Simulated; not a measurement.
## Ni_Mg (0) in a 72-atom cell of MgH2 (P4_2/mnm)

One charge state (0) of a substitutional impurity in MgH2 (P4_2/mnm), run in a cell of 72 host atoms with 1 Mg taken out and 1 Ni put in.

Program: an electronic-structure code. Level of theory: plane-wave PAW DFT, PBEsol; relaxation and single points of a defect supercell. Results are calculated unless marked as measured.

## 1. The structure

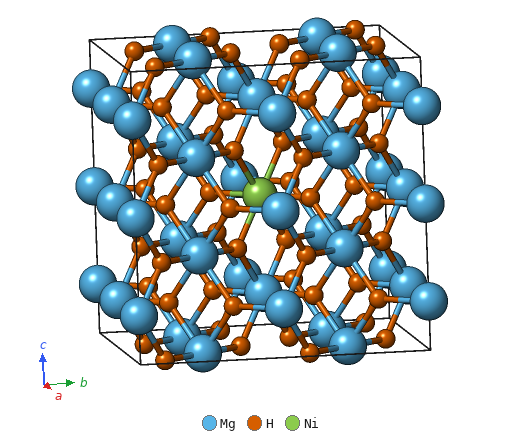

The starting structure, seen slightly off an axis (magnesium blue, hydrogen orange, nickel green). Some periodic images of atoms are drawn too.

The cell holds 72 atoms: 23 Mg, 48 H and 1 Ni. Its edges and angles: a = 8.954 Å, b = 8.954 Å, c = 9.023 Å, α = 90.0°, β = 90.0°, γ = 90.0°. It derives from MgH2 (space group P4_2/mnm). Nearest the centre at fractional (0.500, 0.500, 0.667): Ni68 at 0.00 Å, H15 at 1.93 Å, H71 at 1.93 Å, H28 at 1.95 Å, H48 at 1.95 Å, H34 at 1.95 Å, H54 at 1.95 Å, Mg62 at 3.01 Å.

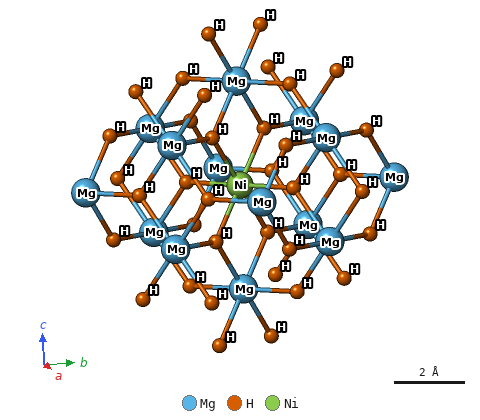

The atoms within 5 Å of the centre.

Screening for the image-charge correction: ε∞ = (4.16, 4.16, 4.21), ε0 = (11.89, 11.89, 8.50), from a response run on this crystal (DFPT, PBEsol) at that run's own cell.

The cell's shortest repeat is 9.0 Å.

Spin is on, and the cell's moment is fixed at 2 μB.

## 2. Geometry, PBEsol

Random displacements of about 0.05 Å break the site symmetry at the start, so that the relaxation can reach a distorted minimum if there is one. Forces are taken at one point at (¼, ¼, ¼). The moment is locked at 2 μB to get this spin state; other moments, where tried, are runs of their own.

Contents of q0_M2.relax/input.yaml:

```yaml
crystal:
  lattice:
    - [8.95437031, 0.0, 0.0]
    - [0.0, 8.95437031, 0.0]
    - [0.0, 0.0, 9.0232221]
  atoms:
    - { symbol: Mg, position: [0.25, 0.25, 0.16666667] }
    - { symbol: Mg, position: [0.0, 0.0, 0.0] }
    - { symbol: H, position: [0.34777188, 0.34777188, 0.0] }
    - { symbol: H, position: [0.40222812, 0.09777188, 0.16666667] }
    - { symbol: H, position: [0.15222812, 0.15222812, 0.0] }
    - { symbol: H, position: [0.09777188, 0.40222812, 0.16666667] }
    - { symbol: Mg, position: [0.25, 0.25, 0.5] }
    - { symbol: Mg, position: [0.0, 0.0, 0.33333333] }
    - { symbol: H, position: [0.34777188, 0.34777188, 0.33333333] }
    - { symbol: H, position: [0.40222812, 0.09777188, 0.5] }
    - { symbol: H, position: [0.15222812, 0.15222812, 0.33333333] }
    - { symbol: H, position: [0.09777188, 0.40222812, 0.5] }
    - { symbol: Mg, position: [0.25, 0.25, 0.83333333] }
    - { symbol: Mg, position: [0.0, 0.0, 0.66666667] }
    - { symbol: H, position: [0.34777188, 0.34777188, 0.66666667] }
    - { symbol: H, position: [0.40222812, 0.09777188, 0.83333333] }
    - { symbol: H, position: [0.15222812, 0.15222812, 0.66666667] }
    - { symbol: H, position: [0.09777188, 0.40222812, 0.83333333] }
    - { symbol: Mg, position: [0.25, 0.75, 0.16666667] }
    - { symbol: Mg, position: [0.0, 0.5, 0.0] }
    - { symbol: H, position: [0.34777188, 0.84777188, 0.0] }
    - { symbol: H, position: [0.40222812, 0.59777188, 0.16666667] }
    - { symbol: H, position: [0.15222812, 0.65222812, 0.0] }
    - { symbol: H, position: [0.09777188, 0.90222812, 0.16666667] }
    - { symbol: Mg, position: [0.25, 0.75, 0.5] }
    - { symbol: Mg, position: [0.0, 0.5, 0.33333333] }
    - { symbol: H, position: [0.34777188, 0.84777188, 0.33333333] }
    - { symbol: H, position: [0.40222812, 0.59777188, 0.5] }
    - { symbol: H, position: [0.15222812, 0.65222812, 0.33333333] }
    - { symbol: H, position: [0.09777188, 0.90222812, 0.5] }
    - { symbol: Mg, position: [0.25, 0.75, 0.83333333] }
    - { symbol: Mg, position: [0.0, 0.5, 0.66666667] }
    - { symbol: H, position: [0.34777188, 0.84777188, 0.66666667] }
    - { symbol: H, position: [0.40222812, 0.59777188, 0.83333333] }
    - { symbol: H, position: [0.15222812, 0.65222812, 0.66666667] }
    - { symbol: H, position: [0.09777188, 0.90222812, 0.83333333] }
    - { symbol: Mg, position: [0.75, 0.25, 0.16666667] }
    - { symbol: Mg, position: [0.5, 0.0, 0.0] }
    - { symbol: H, position: [0.84777188, 0.34777188, 0.0] }
    - { symbol: H, position: [0.90222812, 0.09777188, 0.16666667] }
    - { symbol: H, position: [0.65222812, 0.15222812, 0.0] }
    - { symbol: H, position: [0.59777188, 0.40222812, 0.16666667] }
    - { symbol: Mg, position: [0.75, 0.25, 0.5] }
    - { symbol: Mg, position: [0.5, 0.0, 0.33333333] }
    - { symbol: H, position: [0.84777188, 0.34777188, 0.33333333] }
    - { symbol: H, position: [0.90222812, 0.09777188, 0.5] }
    - { symbol: H, position: [0.65222812, 0.15222812, 0.33333333] }
    - { symbol: H, position: [0.59777188, 0.40222812, 0.5] }
    - { symbol: Mg, position: [0.75, 0.25, 0.83333333] }
    - { symbol: Mg, position: [0.5, 0.0, 0.66666667] }
    - { symbol: H, position: [0.84777188, 0.34777188, 0.66666667] }
    - { symbol: H, position: [0.90222812, 0.09777188, 0.83333333] }
    - { symbol: H, position: [0.65222812, 0.15222812, 0.66666667] }
    - { symbol: H, position: [0.59777188, 0.40222812, 0.83333333] }
    - { symbol: Mg, position: [0.75, 0.75, 0.16666667] }
    - { symbol: Mg, position: [0.5, 0.5, 0.0] }
    - { symbol: H, position: [0.84777188, 0.84777188, 0.0] }
    - { symbol: H, position: [0.90222812, 0.59777188, 0.16666667] }
    - { symbol: H, position: [0.65222812, 0.65222812, 0.0] }
    - { symbol: H, position: [0.59777188, 0.90222812, 0.16666667] }
    - { symbol: Mg, position: [0.75, 0.75, 0.5] }
    - { symbol: Mg, position: [0.5, 0.5, 0.33333333] }
    - { symbol: H, position: [0.84777188, 0.84777188, 0.33333333] }
    - { symbol: H, position: [0.90222812, 0.59777188, 0.5] }
    - { symbol: H, position: [0.65222812, 0.65222812, 0.33333333] }
    - { symbol: H, position: [0.59777188, 0.90222812, 0.5] }
    - { symbol: Mg, position: [0.75, 0.75, 0.83333333] }
    - { symbol: Ni, position: [0.5, 0.5, 0.66666667], spin: 2.0 }
    - { symbol: H, position: [0.84777188, 0.84777188, 0.66666667] }
    - { symbol: H, position: [0.90222812, 0.59777188, 0.83333333] }
    - { symbol: H, position: [0.65222812, 0.65222812, 0.66666667] }
    - { symbol: H, position: [0.59777188, 0.90222812, 0.83333333] }
  host:
    repeats: [2, 2, 3]
    atoms:
      - { symbol: Mg, position: [0.5, 0.5, 0.5] }
      - { symbol: Mg, position: [0.0, 0.0, 0.0] }
      - { symbol: H, position: [0.69554375, 0.69554375, 0.0] }
      - { symbol: H, position: [0.80445625, 0.19554375, 0.5] }
      - { symbol: H, position: [0.30445625, 0.30445625, 0.0] }
      - { symbol: H, position: [0.19554375, 0.80445625, 0.5] }
basis:
  ecutwfc: 420
  xc_grid: 2
hamiltonian:
  xc: pbesol
kpoints:
  mp_grid: { grid: [1, 1, 1], shift: [0.25, 0.25, 0.25] }
magnetization:
  spin_polarized: true
  initial_magnetization: 2
  spin_locking: { lock_magnetization: hard }
scf:
  occupations: { method: fixed }
  max_iter: 80
output:
  forces: true
  charged_corrections:
    epsilon: [4.16, 4.16, 4.21]
    static_epsilon: [11.89, 11.89, 8.5]
    defect_position: [0.5, 0.5, 0.666667]
relax:
  f_tol: 0.02
  max_steps: 80
  random_displacement: { amplitude: 0.05, seed: 9596 }
checkpoint:
  write: "../q0_M2.relax.run"
  compress: false
  write_wavefunctions: true
  write_every: 100000
```

Run with:

```console
$ dft run input.yaml --threads 4 --pin off --max-ram 7536MiB --backend cpu --events-out ev --progress --plain --runs-dir out
```

Numbers of over 12 decimals in the logs are rounded to 6 here.

Output:

```text
[... repeated set-up lines and file paths are left out, and long positions are rounded to six places ...]
Engine: dft, aarch64-unknown-linux-gnu
Pseudopotentials: kind: paw
Pseudopotential: Mg, paw, valence charge 10, recommended cutoff 420 eV (normal), Mg.paw
Pseudopotential: H, paw, valence charge 1, recommended cutoff 420 eV (normal), H.paw
Pseudopotential: Ni, paw, valence charge 18, recommended cutoff 420 eV (normal), Ni.paw
Functional definition: PBEsol
  exchange = pbesol_x
  correlation = pbesol_c
Crystal: 72 atoms, lattice volume = 723.489 Å³
Basis set: ecut = 420 eV, 14111 PW (Γ), exchange–correlation on 120×120×128 points (8 copies of the dense FFT grid, shifted against one another)
Bands: 221, of which v1, the nominal top of the filled ones, is band 148 counted from 1 (147 counted from 0)
Symmetry: 1 space group operations
k-points: 1
Non-local potential: Mg, projectors of the file, l = 0: 3, l = 1: 2, l = 2: 1
Non-local potential: H, projectors of the file, l = 0: 2, l = 1: 1
Non-local potential: Ni, projectors of the file, l = 0: 3, l = 1: 2, l = 2: 3, l = 3: 1
PAW form: soft (Blöchl's): semilocal exchange-correlation on the pseudo side does not see the compensation charge
PAW frozen core: Mg, regenerated for the run's functional, and the local potential with it (the file was generated under x = pbe(κ = 0.804, μ = 0.219515), c = pbe(β = 0.066725))
PAW frozen core: Ni, regenerated for the run's functional, and the local potential with it (the file was generated under x = pbe(κ = 0.804, μ = 0.219515), c = pbe(β = 0.066725))
PAW one-centre angular grid: Mg, 110 points (default); XC on 64 Gauss nodes
PAW one-centre angular grid: H, 110 points (default); XC on 64 Gauss nodes
PAW one-centre angular grid: Ni, 590 points (default); XC on 64 Gauss nodes
Initial density: superposition of atomic densities (chi_scale 0.1, normalization cell, long waves kept (reshape's long-wave potential 0.40 eV rms))
Starting moments: Σ|m| = 2 μB on 1 of 72 sites
Initial wavefunctions: pseudopotential atomic-orbital guess
Functional: x = pbesol(κ = 0.804, μ = 0.123457), c = pbesol(β = 0.046)
SCF iter   1: F=—  HF=-50569.122328 eV  |F-HF|=—  |Δ(HF+E_count)|=         —  Δρ=1.19e-1 (↑1.19e-1 ↓1.19e-1)  dr2=4.81e2  dr2_m=2.19e-1  M=2.000 μB ∫|m|=3.441 μB  β_m=0.30  ethr=3.10e-3  ⟨swp⟩=4.5  Hψ=1237  notcnv=0  defer=136
preconditioner: auto → Resta (q_TF=auto, 2.351 Å⁻¹)  ε∞=2.8  [insulator: Δε(μ)=0.038 eV  Ē_g=10.580 eV  n_scr=170 (ndim 8)  ℏωp=14.1 eV  f_vac=0.000  ε∞_Penn≈2.8]
spin=Collinear: Resta preconditioning applied to the charge; magnetization (m = ρ↑ − ρ↓) channel mixes plain (no charge-response kernel on spin).
SCF iter   2: F=—  HF=-50605.785542 eV  |F-HF|=—  |Δ(HF+E_count)|=    3.67e1  Δρ=1.26e-1 (↑6.37e-2 ↓1.26e-1)  dr2=2.14e2  dr2_m=7.61e0  M=2.000 μB ∫|m|=2.104 μB  β_m=0.24  ethr=3.10e-3  ⟨swp⟩=5.0  Hψ=1312  notcnv=0  defer=141
SCF iter   3: F=—  HF=-50560.566517 eV  |F-HF|=—  |Δ(HF+E_count)|=    4.52e1  Δρ=8.68e-2 (↑3.75e-2 ↓8.68e-2)  dr2=9.81e1  dr2_m=5.20e0  M=2.000 μB ∫|m|=2.012 μB  β_m=0.23  ethr=3.10e-3  ⟨swp⟩=4.0  Hψ=948  notcnv=0  defer=142
SCF iter   4: F=—  HF=-50548.416835 eV  |F-HF|=—  |Δ(HF+E_count)|=    1.21e1  Δρ=3.90e-2 (↑2.54e-2 ↓3.90e-2)  dr2=2.40e1  dr2_m=7.35e-1  M=2.000 μB ∫|m|=2.046 μB  β_m=0.45  ethr=3.10e-3  ⟨swp⟩=4.5  Hψ=775  notcnv=0  defer=141
SCF iter   5: F=—  HF=-50579.624297 eV  |F-HF|=—  |Δ(HF+E_count)|=    3.12e1  Δρ=1.78e-1 (↑1.78e-1 ↓1.35e-1)  dr2=8.61e2  dr2_m=3.52e0  M=2.000 μB ∫|m|=2.056 μB  β_m=0.24  ethr=3.10e-3  ⟨swp⟩=7.0  Hψ=1306  notcnv=0  defer=134  recentre
SCF iter   6: F=—  HF=-50548.296305 eV  |F-HF|=—  |Δ(HF+E_count)|=    3.13e1  Δρ=7.24e-2 (↑4.58e-2 ↓7.24e-2)  dr2=9.75e1  dr2_m=1.29e0  M=2.000 μB ∫|m|=2.197 μB  β_m=0.26  ethr=3.10e-3  ⟨swp⟩=4.0  Hψ=629  notcnv=0  defer=136
SCF iter   7: F=—  HF=-50545.588732 eV  |F-HF|=—  |Δ(HF+E_count)|=    2.71e0  Δρ=5.31e-2 (↑1.75e-2 ↓5.31e-2)  dr2=3.23e1  dr2_m=2.19e0  M=2.000 μB ∫|m|=2.181 μB  β_m=0.63  ethr=3.10e-3  ⟨swp⟩=2.0  Hψ=476  notcnv=0  defer=134
SCF iter   8: F=—  HF=-50543.445623 eV  |F-HF|=—  |Δ(HF+E_count)|=    2.14e0  Δρ=2.59e-2 (↑4.04e-3 ↓2.59e-2)  dr2=3.37e0  dr2_m=1.22e0  M=2.000 μB ∫|m|=2.133 μB  β_m=0.67  ethr=3.10e-3  ⟨swp⟩=2.0  Hψ=473  notcnv=0  defer=139
SCF iter   9: F=—  HF=-50543.238871 eV  |F-HF|=—  |Δ(HF+E_count)|=   2.07e-1  Δρ=8.94e-3 (↑8.94e-3 ↓3.67e-3)  dr2=8.78e-1  dr2_m=1.83e-1  M=2.000 μB ∫|m|=2.100 μB  β_m=0.83  ethr=1.14e-3  ⟨swp⟩=3.5  Hψ=517  notcnv=0  defer=140
SCF iter  10: F=—  HF=-50543.400577 eV  |F-HF|=—  |Δ(HF+E_count)|=   1.62e-1  Δρ=1.05e-2 (↑1.05e-2 ↓7.60e-3)  dr2=2.76e0  dr2_m=3.63e-2  M=2.000 μB ∫|m|=2.096 μB  β_m=0.92  ethr=2.97e-4  ⟨swp⟩=3.0  Hψ=504  notcnv=0  defer=141  recentre
SCF iter  11: F=—  HF=-50543.178386 eV  |F-HF|=—  |Δ(HF+E_count)|=   2.22e-1  Δρ=8.52e-3 (↑8.52e-3 ↓2.87e-3)  dr2=5.73e-1  dr2_m=1.77e-1  M=2.000 μB ∫|m|=2.126 μB  β_m=0.69  ethr=2.97e-4  ⟨swp⟩=3.5  Hψ=379  notcnv=0  defer=142
SCF iter  12: F=—  HF=-50543.220644 eV  |F-HF|=—  |Δ(HF+E_count)|=   4.23e-2  Δρ=8.12e-3 (↑8.12e-3 ↓2.08e-3)  dr2=8.41e-1  dr2_m=9.74e-2  M=2.000 μB ∫|m|=2.137 μB  β_m=0.84  ethr=1.93e-4  ⟨swp⟩=2.0  Hψ=460  notcnv=0  defer=142
[...]
SCF iter  18: F=—  HF=-50543.179398 eV  |F-HF|=—  |Δ(HF+E_count)|=   1.52e-5  Δρ=1.36e-4 (↑5.46e-5 ↓1.36e-4)  dr2=1.97e-4  dr2_m=1.21e-5  M=2.000 μB ∫|m|=2.157 μB  β_m=0.88  ethr=3.41e-8  ⟨swp⟩=3.0  Hψ=610  notcnv=0  defer=142
SCF iter  19: F=—  HF=-50543.179381 eV  |F-HF|=—  |Δ(HF+E_count)|=   1.76e-5  Δρ=5.51e-5 (↑2.11e-5 ↓5.51e-5)  dr2=3.29e-5  dr2_m=2.08e-6  M=2.000 μB ∫|m|=2.158 μB  β_m=0.72  ethr=3.41e-8  ⟨swp⟩=3.0  Hψ=608  notcnv=0  defer=142
SCF iter  20: F=-50543.179376 eV  HF=-50543.179377 eV  |F-HF|=9.45e-7  |Δ(HF+E_count)|=   3.24e-6  Δρ=9.58e-6 (↑4.24e-6 ↓9.58e-6)  dr2=1.08e-6  dr2_m=6.00e-8  M=2.000 μB ∫|m|=2.158 μB  ethr=3.38e-9  ⟨swp⟩=2.0  Hψ=1197  notcnv=0
SCF 1 converged in 20 iterations: F = -50543.179376 eV  dr2 = 1.08e-6
  greatest PAW one-centre occupation: 1.002 electrons in one spin orbital (limit 2), on the Ni atom at site 67 (counted from 0), in its partial waves of l = 1
relax step   1: F+E_penalty+E_count = -50543.17937646 eV  Δ(F+E_penalty+E_count) = +0.000e0 eV  max|allowed force component| = 8.721e-1 eV/Å  Δτ_max = 0.0000 Å  (20 SCF iters, dr2 threshold 1.00e-5 eV, accepted)
[...]
relax step   2: F+E_penalty+E_count = -50544.46637512 eV  Δ(F+E_penalty+E_count) = -1.287e0 eV  max|allowed force component| = 4.440e-1 eV/Å  Δτ_max = 0.1985 Å  (7 SCF iters, dr2 threshold 4.75e-5 eV, accepted)
relax step   3: F+E_penalty+E_count = -50544.49062528 eV  Δ(F+E_penalty+E_count) = -2.425e-2 eV  max|allowed force component| = 5.357e-1 eV/Å  Δτ_max = 0.1339 Å  (7 SCF iters, dr2 threshold 1.23e-5 eV, accepted)
relax step   4: F+E_penalty+E_count = -50544.67077076 eV  Δ(F+E_penalty+E_count) = -1.801e-1 eV  max|allowed force component| = 2.329e-1 eV/Å  Δτ_max = 0.2000 Å  (6 SCF iters, dr2 threshold 7.44e-5 eV, accepted)
relax step   5: F+E_penalty+E_count = -50544.70350719 eV  Δ(F+E_penalty+E_count) = -3.274e-2 eV  max|allowed force component| = 1.661e-2 eV/Å  Δτ_max = 0.0600 Å  (6 SCF iters, dr2 threshold 1.03e-5 eV, accepted)
[...]
relax step   6: F+E_penalty+E_count = -50544.70350918 eV  Δ(F+E_penalty+E_count) = -1.997e-6 eV  max|allowed force component| = 1.661e-2 eV/Å  Δτ_max = 0.0000 Å  (4 SCF iters, accepted)
NSCF: frozen V_eff on 1 k-points
the band table was solved once a step of the walk had ended and its energy, with any forces and stress, was formed, with the checks that follow a solve (2099 applications of the Hamiltonian). They found nothing against the state; [...]
SCF converged after 4 iterations
Magnetization: 2.0000 μB (149.0000 up, 147.0000 down)
Absolute magnetization: 2.1762 μB (∫|ρ↑−ρ↓|, with the PAW one-centre terms)
Spin contamination: 0.0079 ħ² per cell (⟨S²⟩ above its minimum at these occupations)
Per-site moments (μB) at R_I (Å): [(0.000116503, 0.796184), (0.000156338, 0.801472), (-0.000176532, 0.786338), [... 69 left out ...]
Free energy (F): -50544.703509 eV
Harris-Foulkes:  -50544.703509 eV  (|F-HF|=1.67e-10)
Internal energy: -50544.703509 eV  (E = F + TS)
E sigma→0 (E₀):  -50544.703509 eV
Fermi energy:    3.664072 (↑ 3.664072, ↓ 2.386219) eV
--- Per-component energies (eV) ---
  E_band       = -9117.455630
  E_kinetic    = 2679.858958
  E_local      = -45198.937291  (includes V_loc(G=0)·N_el)
  E_nonlocal   = 2905.247341
  E_hartree    = 16589.271339
  E_xc         = -1172.961299
  E_vxc        = -1524.047305  (∫ρ·V_xc dr)
  E_paw        = -8080.576226  (= ΣΔE_a)
  E_vpaw       = -1158.060046  (= ΣTr[D̂ρ^β])
  E_aug_tail   = -0.059422  (compensation charges beyond the density's cutoff)
  E_ewald      = -18268.098029
  E_core_change = 1.551121  (= ΣΔE_core)
  E_smearing   = -0.000000  (= −TS)
  E_closure    = 0.000000  (closes the sum)
  Σ components = -50544.703509   (vs F -50544.703509, Δ=0.00e0)
--- Forces (eV/Å), atoms counted from 1 ---
  atom   1  Mg    -0.00321688    -0.00476392    -0.00220019
  atom   2  Mg    -0.00099095    -0.00017452     0.01254568
  [... 12 atoms left out ...]
  atom  15  H      0.00453102     0.00417509     0.00018832
  [... 12 atoms left out ...]
  atom  28  H     -0.00887607     0.01064697    -0.00401282
  [... 5 atoms left out ...]
  atom  34  H     -0.01598960     0.01461617    -0.00387140
  [... 13 atoms left out ...]
  atom  48  H      0.01097906    -0.01088383     0.00192650
  [... 4 atoms left out ...]
  atom  53  H      0.00317731     0.00446114     0.00069325
  atom  54  H      0.01230608    -0.01205528     0.00474846
  [... 1 atom left out ...]
  atom  56  Mg     0.00099679     0.00033598     0.00790429
  [... 5 atoms left out ...]
  atom  62  Mg    -0.00151220     0.00228508    -0.00525598
  [... 5 atoms left out ...]
  atom  68  Ni    -0.00711323     0.00561594    -0.00024336
  [... 2 atoms left out ...]
  atom  71  H     -0.00507453    -0.00465783    -0.00183967
  [... 1 atom left out ...]
  max |Σ_I F_I| component: 7.41e-6 eV/Å
--- Band table (eV) ---
  k-point 0 ↑: bands = ["-100.0748", "-71.3738", "-71.3728", "-71.2839", [... 213 left out ...] "13.0036", "13.0505", "13.0715", "13.1538"]
  k-point 0 ↓: bands = ["-98.7044", "-71.3669", "-71.3659", "-71.2777", [... 213 left out ...] "13.0431", "13.0810", "13.1083", "13.1911"]
--- Relaxed structure (6 steps of the walk, 6 accepted, 0 SCFs on fresh bases) ---
  F+E_penalty+E_count = -50544.70350918 eV   max|allowed force component| = 1.661e-2 eV/Å
  atoms:
    - { symbol: Mg, position: [0.250101, 0.249670, 0.166892] }
    - { symbol: Mg, position: [0.000405, -0.000129, -0.000760] }
    [... 12 atoms left out ...]
    - { symbol: H, position: [0.366924, 0.366389, 0.667162] }
    [... 12 atoms left out ...]
    - { symbol: H, position: [0.410439, 0.589812, 0.529770] }
    [... 5 atoms left out ...]
    - { symbol: H, position: [0.410837, 0.589590, 0.804588] }
    [... 13 atoms left out ...]
    - { symbol: H, position: [0.590126, 0.410239, 0.529344] }
    [... 4 atoms left out ...]
    - { symbol: H, position: [0.658538, 0.144192, 0.666924] }
    - { symbol: H, position: [0.590248, 0.409970, 0.804350] }
    [... 1 atom left out ...]
    - { symbol: Mg, position: [0.500465, 0.499880, -0.008615] }
    [... 5 atoms left out ...]
    - { symbol: Mg, position: [0.500237, 0.500013, 0.342554] }
    [... 5 atoms left out ...]
    - { symbol: Ni, position: [0.500508, 0.499837, 0.666999] }
    [... 2 atoms left out ...]
    - { symbol: H, position: [0.634045, 0.633328, 0.667028] }
    [... 1 atom left out ...]
```

The job ended after 2.5 min (4 threads of Arm Neoverse N1, shared host; peak memory 1.9 GiB).

[end of part 1 of 3]

[Logs are printed without paths, hosts, clocks, repeated set-up lines and the standing remarks that a program may print on its own settings, such as how far it seeks lower states.]

[Hosts, paths, dates, database ids (printed as entryN), source tags and the programs' standing remarks are cut or masked in the printed files.]

[A defect's name tells the site on which it was built; relaxed atoms can leave that site.]

[For some hosts the program warned that the k-mesh of the response run may be too coarse for force constants and the static dielectric constant; such warnings are not shown here.]
